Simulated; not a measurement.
## Run report: C$_{2}$H$_{2}$BO, single-point calculation

- system: C$_{2}$H$_{2}$BO, multiplicity 2, SMILES B#C[CH]O
- method: UKS B3LYP-D4/def2-TZVPP

The geometry is a minimum found at another level. The geometry comes from this level: PBE0-D4/def2-TZVP.

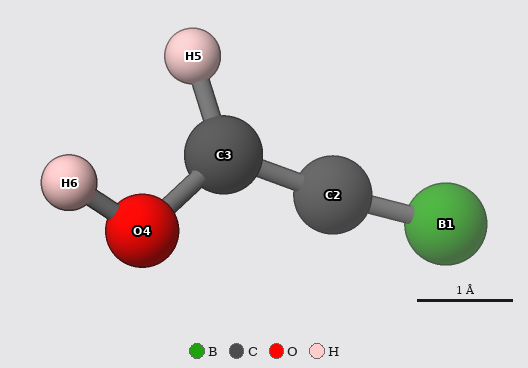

**Figure 1.** The structure (ball-and-stick view, seen at an oblique angle; atoms are numbered from 1 in the order of the input).

### Input
```yaml
crystal:
  periodic: [false, false, false]
  atoms:
    - {symbol: B, position_ang: [-0.036787, -2.511556, -0.112121]}
    - {symbol: C, position_ang: [0.007769, -1.167204, -0.051669]}
    - {symbol: C, position_ang: [0.179257, 0.144097, 0.009461]}
    - {symbol: O, position_ang: [-0.833283, 1.017037, 0.030920]}
    - {symbol: H, position_ang: [1.171760, 0.602031, 0.046729]}
    - {symbol: H, position_ang: [-0.488726, 1.915595, 0.076681]}
basis:
  gaussian: {orbitals: def2-TZVPP}
magnetization: {spin_polarized: true, initial_magnetization: 1}
hamiltonian: {xc: {name: B3LYP}, dispersion: d4}
```

Command:
```bash
dft run in.yaml --threads 2 --pin off --events-out ev --progress --plain --max-ram 4352MiB
```

### The program's output
```
Functional definition: B3LYP
  name "B3LYP"
  cite "Stephens, Devlin, Chabalowski & Frisch, J. Phys. Chem. 98, 11623 (1994) doi:10.1021/j100096a001"
  cite "Becke, Phys. Rev. A 38, 3098 (1988) doi:10.1103/PhysRevA.38.3098"
  cite "Lee, Yang & Parr, Phys. Rev. B 37, 785 (1988) doi:10.1103/PhysRevB.37.785"
  cite "Vosko, Wilk & Nusair, Can. J. Phys. 58, 1200 (1980) doi:10.1139/p80-159"
  parameter a0 = 0.2
  parameter ax = 0.72
  parameter ac = 0.81
  exchange = (1 - a0 - ax)*slater_x + ax*b88_x + a0*exact_x
  correlation = (1 - ac)*vwn_rpa_c + ac*lyp_c
798 factors; their error is unknown
mean field evaluation 1: about -4816.5190 eV, gradient 4.8e1 eV
mean field evaluation 2: about -4786.6585 eV, gradient 8.1e1 eV
mean field evaluation 4: about -4826.0067 eV, gradient 1.2e1 eV
mean field evaluation 8: about -4826.8285 eV, gradient 1.1e-1 eV
mean field evaluation 16: about -4826.8326 eV, gradient 8.7e-4 eV
mean field -4826.83257282 eV, -177.3828253064 hartree, gradient 1.1e-5 eV, S^2 0.767623; 2 other end points of the search recorded, 0 dependent functions left out
reference -4826.83279706 eV, -177.3828335471 hartree; 14, 13 occupied and 138, 139 virtual orbitals, 798 factors
Total energy: -4826.98809456 eV, -177.3885406251 hartree
```

### Key numbers

- outcome: converged
- total energy: −4826.9881 eV
- mean-field energy: −4826.8328 eV
- dispersion energy: −0.1553 eV
- ⟨S²⟩: 0.768
- SCF solution under orbital rotations: stable
- hardware: 2 threads of AMD EPYC, 23 GiB of memory available, shared host
- wall time: 1.6 s (CPU time 3 s)
- peak memory: 0.31 GiB
